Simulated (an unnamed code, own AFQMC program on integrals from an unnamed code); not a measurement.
# CH₄Ge (singlet): AFQMC on the coupled-cluster ladder at scale of all distances = 1.524, 6-31G

Aim: compute CH₄Ge (singlet) with auxiliary-field quantum Monte Carlo on the same integrals as coupled cluster, and set the energies side by side.

Program: unnamed code, Gaussian basis, and an in-house AFQMC program on its integrals; all values are calculated. Level of theory: 6-31G, frozen cores. These are calculated values, not measurements.

The runs, in order: PBE (unrestricted); r2SCAN (unrestricted); PBE0 (unrestricted); B3LYP (unrestricted); wB97M-V (unrestricted); B2PLYP (unrestricted); CCSD(T) on RHF; CCSDT(Q) on RHF; Phaseless AFQMC, CISD trial on RHF; UHF; CCSD(T) on UHF; CCSDT(Q) on UHF; Phaseless AFQMC, CISD trial on UHF.

17 further runs of the same task are left out: 7 that didn't finish, 10 set aside as unsound or not needed.

## 1. What is computed

The geometry derives from a PBE0/def2-TZVP stationary point (not a proven minimum). All distances are scaled together. No spin-orbit coupling is included. The filled d shell of Ge may be among the frozen orbitals whatever the setting's name suggests; the logs give the count.

6 atoms, charge 0, spin multiplicity 1.

Atoms are counted from 1 here; the program's logs count them from 0.

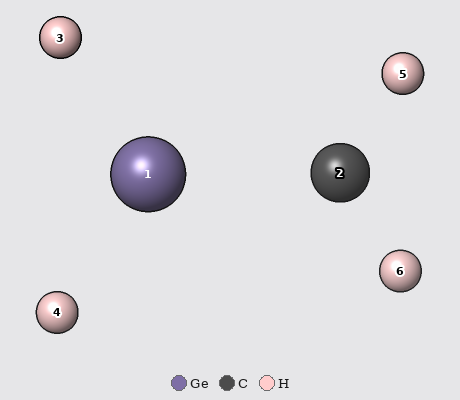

The structure; germanium purple, carbon dark grey, hydrogen pink; atoms are numbered from 1 in the order of the file.

## 2. PBE (unrestricted)

in.yaml reads:

```yaml
crystal:
  periodic: [false, false, false]
  atoms:
    - {symbol: Ge, position_ang: [0.000000, 0.000000, 0.417363]}
    - {symbol: C, position_ang: [0.000000, 0.000000, -2.277985]}
    - {symbol: H, position_ang: [0.000000, 1.958770, 1.671592]}
    - {symbol: H, position_ang: [0.000000, -1.958770, 1.671592]}
    - {symbol: H, position_ang: [0.000000, 1.407083, -3.138456]}
    - {symbol: H, position_ang: [0.000000, -1.407083, -3.138456]}
basis:
  gaussian: {orbitals: 6-31G}
magnetization: {spin_polarized: true, initial_magnetization: 0}
hamiltonian: {xc: {name: PBE}}
output: {orbitals: {seedname: orbitals}}
```

Run with:

```bash
$ dft run in.yaml --threads 1 --pin off --events-out ev --progress --plain --max-ram 1382MiB
```

Output:

```text
Functional definition: PBE
  name "PBE"
  cite "Perdew, Burke & Ernzerhof, Phys. Rev. Lett. 77, 3865 (1996) doi:10.1103/PhysRevLett.77.3865"
  parent pbe
  parameter kappa = 0.804
  parameter beta = 0.06672455060314922
  exchange = pbe_x(kappa = kappa, mu = beta*pi^2/3)
  correlation = pbe_c(beta = beta)
511 factors; integrals over basis functions are off by at most 5.7e-4 eV
mean field evaluation 1: about -57576.0401 eV, gradient 4.0e1 eV
mean field evaluation 2: about -57368.5360 eV, gradient 8.9e1 eV
mean field evaluation 4: about -57575.5849 eV, gradient 4.2e1 eV
mean field evaluation 8: about -57580.4001 eV, gradient 3.4e1 eV
mean field evaluation 16: about -57587.7681 eV, gradient 1.1e-1 eV
mean field evaluation 32: about -57570.8383 eV, gradient 3.0e1 eV
mean field evaluation 64: about -57586.0609 eV, gradient 1.1e1 eV
mean field evaluation 96: about -57587.8375 eV, gradient 7.3e-1 eV
mean field evaluation 128: about -57588.5023 eV, gradient 8.9e-1 eV
mean field -57588.53264422 eV, -2116.3395397656 hartree, gradient 1.7e-5 eV, S^2 1.068376; 14 other end points of the search recorded, 0 dependent functions left out
reference -57588.53268203 eV, -2116.3395411553 hartree; 21, 21 occupied and 25, 25 virtual orbitals, 511 factors
Total energy: -57588.53268203 eV, -2116.3395411553 hartree
```

Run time: 10 s. Hardware: 1 thread of Arm Neoverse V2, shared host.

From the report: ⟨S²⟩ of the determinant 1.068 (pure singlet: 0.00). The determinant is far from a pure spin state, so its energy mixes those of several spin states (harmless only where they are near-degenerate, as at dissociation).

## 3. r2SCAN (unrestricted)

Edit in.yaml of step 2 so:

```diff
@@ -12,3 +12,2 @@
 magnetization: {spin_polarized: true, initial_magnetization: 0}
-hamiltonian: {xc: {name: PBE}}
-output: {orbitals: {seedname: orbitals}}
+hamiltonian: {xc: {name: r2SCAN}}
```

The command is unchanged.

Output, cut to the lines that bear on the results:

```text
Functional definition: r2SCAN
  name "r2SCAN"
  cite "Furness, Kaplan, Ning, Perdew & Sun, J. Phys. Chem. Lett. 11, 8208 (2020) doi:10.1021/acs.jpclett.0c02405"
  cite "Furness, Kaplan, Ning, Perdew & Sun, J. Phys. Chem. Lett. 11, 9248 (2020) doi:10.1021/acs.jpclett.0c03077"
  parent r2scan
[...]
511 factors; integrals over basis functions are off by at most 5.7e-4 eV
[...]
mean field -57597.00118362 eV, -2116.6507528484 hartree, gradient 9.2e-6 eV, S^2 1.182935; 12 other end points of the search recorded, 0 dependent functions left out
reference -57597.00119646 eV, -2116.6507533203 hartree; 21, 21 occupied and 25, 25 virtual orbitals, 511 factors
Total energy: -57597.00119646 eV, -2116.6507533203 hartree
```

Wall time 22 s (1 thread of Arm Neoverse V2, shared host).

From the report: ⟨S²⟩ of the determinant 1.183 (pure singlet: 0.00). The determinant is far from a pure spin state, so its energy mixes those of several spin states (harmless only where they are near-degenerate, as at dissociation).

## 4. PBE0 (unrestricted)

Edit in.yaml of step 3 so:

```diff
@@ -12,2 +12,3 @@
 magnetization: {spin_polarized: true, initial_magnetization: 0}
-hamiltonian: {xc: {name: r2SCAN}}
+hamiltonian: {xc: {name: PBE0}}
+output: {orbitals: {seedname: orbitals}}
```

Same command.

Output, cut to the lines that bear on the results:

```text
Functional definition: PBE0
  name "PBE0"
  cite "Adamo & Barone, J. Chem. Phys. 110, 6158 (1999) doi:10.1063/1.478522"
  cite "Perdew, Burke & Ernzerhof, Phys. Rev. Lett. 77, 3865 (1996) doi:10.1103/PhysRevLett.77.3865"
  parent pbe
[...]
511 factors; integrals over basis functions are off by at most 5.7e-4 eV
[...]
mean field -57589.44694420 eV, -2116.3731396702 hartree, gradient 2.4e-5 eV, S^2 1.176082; 10 other end points of the search recorded, 0 dependent functions left out
reference -57589.44697298 eV, -2116.3731407278 hartree; 21, 21 occupied and 25, 25 virtual orbitals, 511 factors
Total energy: -57589.44697298 eV, -2116.3731407278 hartree
```

It took 9 s on 1 thread of Arm Neoverse V2, shared host.

From the report: ⟨S²⟩ of the determinant 1.176 (pure singlet: 0.00). The determinant is far from a pure spin state, so its energy mixes those of several spin states (harmless only where they are near-degenerate, as at dissociation).

## 5. B3LYP (unrestricted)

Edit in.yaml of step 4 so:

```diff
@@ -12,3 +12,2 @@
 magnetization: {spin_polarized: true, initial_magnetization: 0}
-hamiltonian: {xc: {name: PBE0}}
-output: {orbitals: {seedname: orbitals}}
+hamiltonian: {xc: {name: B3LYP}}
```

Launched as before.

Output, cut to the lines that bear on the results:

```text
Functional definition: B3LYP
  name "B3LYP"
  cite "Stephens, Devlin, Chabalowski & Frisch, J. Phys. Chem. 98, 11623 (1994) doi:10.1021/j100096a001"
  cite "Becke, Phys. Rev. A 38, 3098 (1988) doi:10.1103/PhysRevA.38.3098"
  cite "Lee, Yang & Parr, Phys. Rev. B 37, 785 (1988) doi:10.1103/PhysRevB.37.785"
  cite "Vosko, Wilk & Nusair, Can. J. Phys. 58, 1200 (1980) doi:10.1139/p80-159"
[...]
511 factors; integrals over basis functions are off by at most 5.7e-4 eV
[...]
mean field -57599.89467243 eV, -2116.7570866011 hartree, gradient 2.2e-5 eV, S^2 1.132933; 8 other end points of the search recorded, 0 dependent functions left out
reference -57599.89492554 eV, -2116.7570959026 hartree; 21, 21 occupied and 25, 25 virtual orbitals, 511 factors
Total energy: -57599.89492554 eV, -2116.7570959026 hartree
```

Run time: 10 s. Hardware: 1 thread of Arm Neoverse V2, shared host.

From the report: ⟨S²⟩ of the determinant 1.133 (pure singlet: 0.00). The determinant is far from a pure spin state, so its energy mixes those of several spin states (harmless only where they are near-degenerate, as at dissociation).

## 6. wB97M-V (unrestricted)

Edit in.yaml of step 5 so:

```diff
@@ -12,2 +12,3 @@
 magnetization: {spin_polarized: true, initial_magnetization: 0}
-hamiltonian: {xc: {name: B3LYP}}
+hamiltonian: {xc: {name: wB97M-V}}
+output: {orbitals: {seedname: orbitals}}
```

Launched as before.

Output, cut to the lines that bear on the results:

```text
Functional definition: wB97M-V
  name "wB97M-V"
  cite "Mardirossian & Head-Gordon, J. Chem. Phys. 144, 214110 (2016) doi:10.1063/1.4952647"
  cite "Becke, J. Chem. Phys. 107, 8554 (1997) doi:10.1063/1.475007"
  cite "Vydrov & Van Voorhis, J. Chem. Phys. 133, 244103 (2010) doi:10.1063/1.3521275"
  # Of w^i u^j: cxij and so on, Table III.
[...]
  gx(w, u) = 1 - cx + cx01*u + cx10*w
  gss(w, u) = css00 + css04*u^4 + css10*w + css20*w^2 + css43*w^4*u^3
  gos(w, u) = cos00 + cos10*w + (cos20 + cos21*u)*w^2 + (cos60 + cos61*u)*w^6
[...]
      + integral(e_c_pw_mod_opposite_spin*gos(b97_w_opposite, b97_u_opposite)) + vv10(b, c)
511 factors; integrals over basis functions are off by at most 5.7e-4 eV
155 factors; integrals over basis functions are off by at most 2.4e-5 eV
[...]
mean field -57593.42521002 eV, -2116.5193382424 hartree, gradient 1.6e-5 eV, S^2 1.202257; 10 other end points of the search recorded, 0 dependent functions left out
reference -57593.42525222 eV, -2116.5193397935 hartree; 21, 21 occupied and 25, 25 virtual orbitals, 511 factors
Total energy: -57593.42525222 eV, -2116.5193397935 hartree
```

Run time: 50 s. Hardware: 1 thread of Arm Neoverse V2, shared host.

From the report: ⟨S²⟩ of the determinant 1.202 (pure singlet: 0.00). The determinant is far from a pure spin state, so its energy mixes those of several spin states (harmless only where they are near-degenerate, as at dissociation).

## 7. B2PLYP (unrestricted)

Edit in.yaml of step 6 so:

```diff
@@ -12,3 +12,3 @@
 magnetization: {spin_polarized: true, initial_magnetization: 0}
-hamiltonian: {xc: {name: wB97M-V}}
-output: {orbitals: {seedname: orbitals}}
+hamiltonian: {xc: {name: B2PLYP}}
+correlation: {electrons: outside_noble_gas}
```

Launched as before.

Output, cut to the lines that bear on the results:

```text
Functional definition: B2PLYP
  name "B2PLYP"
  cite "Grimme, J. Chem. Phys. 124, 034108 (2006) doi:10.1063/1.2148954"
  cite "Becke, Phys. Rev. A 38, 3098 (1988) doi:10.1103/PhysRevA.38.3098"
  cite "Lee, Yang & Parr, Phys. Rev. B 37, 785 (1988) doi:10.1103/PhysRevB.37.785"
[...]
511 factors; integrals over basis functions are off by at most 5.7e-4 eV
[...]
mean field -57583.18094416 eV, -2116.1428684159 hartree, gradient 2.4e-6 eV, S^2 1.421482; 11 other end points of the search recorded, 0 dependent functions left out
15 core orbitals not correlated: weight in the atoms' cores, before any rotation towards them, 1.000 or more for the frozen orbitals, at most 0.000 for the correlated occupied ones
reference -57583.18110816 eV, -2116.1428744429 hartree; 6, 6 occupied and 25, 25 virtual orbitals, 511 factors
second order -5.13125957 eV of doubles, -0.00000000 eV of singles
Total energy: -57584.56654824 eV, -2116.1937884269 hartree
```

Run time: 10 s. Hardware: 1 thread of Arm Neoverse V2, shared host.

From the report: ⟨S²⟩ of the determinant 1.421 (pure singlet: 0.00). The determinant is far from a pure spin state, so its energy mixes those of several spin states (harmless only where they are near-degenerate, as at dissociation).

## 8. CCSD(T) on RHF

Edit in.yaml of step 7 so:

```diff
@@ -11,4 +11,3 @@
   gaussian: {orbitals: 6-31G}
-magnetization: {spin_polarized: true, initial_magnetization: 0}
-hamiltonian: {xc: {name: B2PLYP}}
-correlation: {electrons: outside_noble_gas}
+magnetization: {spin_polarized: false}
+correlation: {method: ccsd_t, electrons: outside_noble_gas, hamiltonian_folder: ham}
```

Launched as before.

Output, cut to the lines that bear on the results:

```text
Functional definition: HF
  name "HF"
  cite "Fock, Z. Phys. 61, 126 (1930) doi:10.1007/BF01340294"
  parent pbe
[...]
511 factors; integrals over basis functions are off by at most 5.7e-4 eV
[...]
mean field -57543.32724904 eV, -2114.6782721342 hartree, gradient 4.2e-6 eV, S^2 0.000000; 9 other end points of the search recorded, 0 dependent functions left out; unrestricted orbitals would lower it
[...]
determinant -57543.32724904 eV, -2114.6782721342 hartree, with singles and doubles -57549.80370180 eV, -2114.9162773832 hartree
determinant -57541.17627697 eV, -2114.5992253684 hartree, with singles and doubles -57549.74037190 eV, -2114.9139500522 hartree
determinant -57529.71252277 eV, -2114.1779401721 hartree, with no singles and doubles
determinant -57543.32724904 eV, -2114.6782721342 hartree, with singles and doubles -57549.80745631 eV, -2114.9164153589 hartree
determinant -57541.17627697 eV, -2114.5992253684 hartree, with singles and doubles -57549.65725716 eV, -2114.9108956417 hartree
unrestricted determinant -57545.60697070 eV, -2114.7620503597 hartree, S^2 2.1492
15 core orbitals not correlated: weight in the atoms' cores, before any rotation towards them, 1.000 or more for the frozen orbitals, at most 0.000 for the correlated occupied ones
reference -57543.32724904 eV, -2114.6782721342 hartree; 6, 6 occupied and 25, 25 virtual orbitals, 511 factors
second order -4.38810389 eV of doubles, -0.00000000 eV of singles
cycle   1  -6.48020932 eV  change   -2.1e-6 eV  update   3.3e-6
perturbative correction -0.21321661 eV, -0.0078355659 hartree
Total energy: -57550.02067498 eV, -2114.9242510004 hartree
```

Run time: 11 s. Hardware: 1 thread of Arm Neoverse V2, shared host.

From the report: correlation -6.6934 eV; T1 0.033; largest double amplitude 0.12.

This run also writes the integrals to the folder ham.

## 9. CCSDT(Q) on RHF

Edit in.yaml of step 8 so:

```diff
@@ -12,2 +12,2 @@
 magnetization: {spin_polarized: false}
-correlation: {method: ccsd_t, electrons: outside_noble_gas, hamiltonian_folder: ham}
+correlation: {method: ccsdt_q, electrons: outside_noble_gas}
```

The command is unchanged.

Output, cut to the lines that bear on the results:

```text
Functional definition: HF
  name "HF"
  cite "Fock, Z. Phys. 61, 126 (1930) doi:10.1007/BF01340294"
  parent pbe
[...]
850 factors; integrals over basis functions are off by at most 7.9e-8 eV
[...]
mean field -57543.32740903 eV, -2114.6782780137 hartree, gradient 1.1e-6 eV, S^2 0.000000; 9 other end points of the search recorded, 0 dependent functions left out; unrestricted orbitals would lower it
[...]
determinant -57543.32740903 eV, -2114.6782780137 hartree, with singles and doubles -57549.80388324 eV, -2114.9162840509 hartree
determinant -57541.17647684 eV, -2114.5992327137 hartree, with singles and doubles -57549.74039274 eV, -2114.9139508181 hartree
determinant -57529.71300963 eV, -2114.1779580637 hartree, with no singles and doubles
determinant -57543.32740903 eV, -2114.6782780137 hartree, with singles and doubles -57549.80763855 eV, -2114.9164220560 hartree
determinant -57541.17647684 eV, -2114.5992327137 hartree, with singles and doubles -57549.65732268 eV, -2114.9108980498 hartree
unrestricted determinant -57545.60721501 eV, -2114.7620593380 hartree, S^2 2.1492
15 core orbitals not correlated: weight in the atoms' cores, before any rotation towards them, 1.000 or more for the frozen orbitals, at most 0.000 for the correlated occupied ones
reference -57543.32740903 eV, -2114.6782780137 hartree; 6, 6 occupied and 25, 25 virtual orbitals, 850 factors
second order -4.38824124 eV of doubles, -0.00000000 eV of singles
cycle   1  -5.45603766 eV  change    -1.1e0 eV  update   1.4e-1
[...]
cycle  51  -6.69841132 eV  change    1.5e-7 eV  update   1.5e-6
perturbative correction -0.05605856 eV, -0.0020601140 hartree
WARN: the results are in doubt because among natural orbitals full CI differs from the method by -0.715 eV
Total energy: -57550.08187891 eV, -2114.9265002034 hartree
In doubt: among natural orbitals full CI differs from the method by -0.715 eV
```

Wall time 18 s (1 thread of Arm Neoverse V2, shared host).

From the report: correlation -6.7545 eV; T1 0.036; largest double amplitude 0.21. The program marks this result as in doubt; its last lines say why.

## 10. Phaseless AFQMC, CISD trial on RHF

It reads the integrals that the CCSD(T) run on this determinant wrote.

Run with:

```bash
$ afqmc ham --method phaseless --trial cisd --walkers 60 --populations 1 --least-time 40 --time-step 0.005 --steps-per-block 50 --equilibration-blocks 40 --max-blocks 300 --target-error 0.00084 --factor-cut 1e-05 --seed 4615 --release-times 0.24,0.51,0.99,1.62,2.4 --release-step 0.03 --release-every 4 --taylor-order 6
```

Output:

```text
orbitals 31  electrons 6 6  factors 220 of 511
reference energy -2114.67827213 Eh
CCSD correlation -0.23814365 Eh in 19 cycles, weight of the determinant in the CISD state 0.7285
energy of the start -2114.916416 Eh
 block  time / (1/Eh)  mean weight  energy / Eh
     1     0.250  1.0005  -2114.909634
     2     0.500  1.0005  -2114.909194
     3     0.750  1.0010  -2114.906803
     4     1.000  0.9990  -2114.907812
     5     1.250  0.9986  -2114.906824
     6     1.500  1.0010  -2114.910068
     7     1.750  1.0003  -2114.907805
     8     2.000  1.0002  -2114.911371
     9     2.250  0.9996  -2114.914105
    10     2.500  1.0003  -2114.910967
    17     4.250  0.9985  -2114.911369
    25     6.250  1.0003  -2114.928887
    33     8.250  0.9993  -2114.932095
    41    10.250  0.9997  -2114.923263
    49    12.250  1.0000  -2114.908348
    57    14.250  1.0029  -2114.912781
    65    16.250  1.0022  -2114.917458
    73    18.250  0.9990  -2114.913835
    81    20.250  0.9999  -2114.918208
    89    22.250  1.0000  -2114.910426
    97    24.250  1.0005  -2114.922242
   105    26.250  0.9982  -2114.910506
   113    28.250  0.9997  -2114.915286
   121    30.250  1.0003  -2114.913527
   129    32.250  0.9949  -2114.906822
   137    34.250  0.9995  -2114.918194
   145    36.250  1.0020  -2114.923464
   153    38.250  0.9998  -2114.945387
   161    40.250  1.0016  -2114.917945
   169    42.250  0.9988  -2114.921081
   177    44.250  1.0006  -2114.920090
   185    46.250  1.0016  -2114.907915
   193    48.250  1.0005  -2114.914879
   201    50.250  1.0004  -2114.935485
   209    52.250  1.0019  -2114.901533
   217    54.250  1.0012  -2114.915587
   225    56.250  0.9992  -2114.943036
   233    58.250  1.0025  -2114.919422
   241    60.250  0.9947  -2114.936527
   249    62.250  1.0011  -2114.903700
   257    64.250  1.0008  -2114.923107
   265    66.250  0.9996  -2114.935213
   273    68.250  1.0017  -2114.900375
   281    70.250  0.9994  -2114.931224
   289    72.250  1.0024  -2114.916765
   297    74.250  1.0017  -2114.946364
   305    76.250  0.9991  -2114.909919
   313    78.250  1.0016  -2114.915310
   321    80.250  0.9987  -2114.921761
   329    82.250  0.9999  -2114.914749
   337    84.250  1.0013  -2114.934901
blocks merged  error / Eh  count
     1  0.000615  300
     2  0.000725  150
     4  0.000881  75
     8  0.000999  37
    16  0.001052  18
    32  0.001159  9
released: time / (1/Eh)  energy / Eh  error  mean overlap
  0.24  -2114.921525  0.001385  0.9917
  0.51  -2114.923359  0.001427  0.9826
  0.99  -2114.929085  0.001845  0.9861
  1.62  -2114.928214  0.002823  0.9846
  2.40  -2114.930541  0.004437  1.0176
energy -2114.920619 +/- 0.001052 Eh
```

Energy -57549.9218 ± 0.0286 eV. Caveats: constraint bias not in the error.

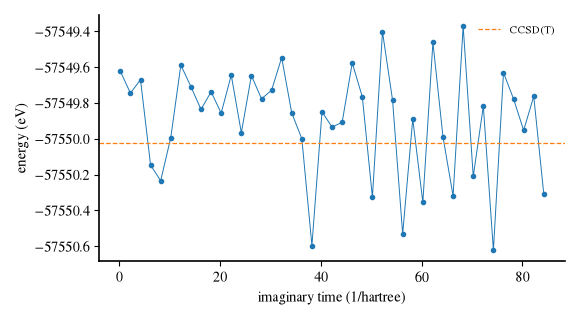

Block energies along the walk.

## 11. UHF

Edit in.yaml of step 9 so:

```diff
@@ -11,3 +11,4 @@
   gaussian: {orbitals: 6-31G}
-magnetization: {spin_polarized: false}
-correlation: {method: ccsdt_q, electrons: outside_noble_gas}
+magnetization: {spin_polarized: true, initial_magnetization: 0}
+hamiltonian: {xc: hf}
+output: {orbitals: {seedname: orbitals}}
```

Run with:

```bash
$ dft run in.yaml --threads 1 --pin off --events-out ev --progress --plain --max-ram 1382MiB
```

Output, cut to the lines that bear on the results:

```text
Functional definition: HF
  name "HF"
  cite "Fock, Z. Phys. 61, 126 (1930) doi:10.1007/BF01340294"
  parent pbe
[...]
511 factors; integrals over basis functions are off by at most 5.7e-4 eV
[...]
mean field -57545.60697070 eV, -2114.7620503598 hartree, gradient 1.3e-5 eV, S^2 2.149216; 10 other end points of the search recorded, 0 dependent functions left out
reference -57545.60697070 eV, -2114.7620503598 hartree; 21, 21 occupied and 25, 25 virtual orbitals, 511 factors
Total energy: -57545.60697070 eV, -2114.7620503598 hartree
```

It took 4.4 s on 1 thread of Arm Neoverse V2, shared host.

From the report: ⟨S²⟩ of the determinant 2.149 (pure singlet: 0.00). The determinant is far from a pure spin state, so its energy mixes those of several spin states (harmless only where they are near-degenerate, as at dissociation).

(Part 1 of 2 ends here.)
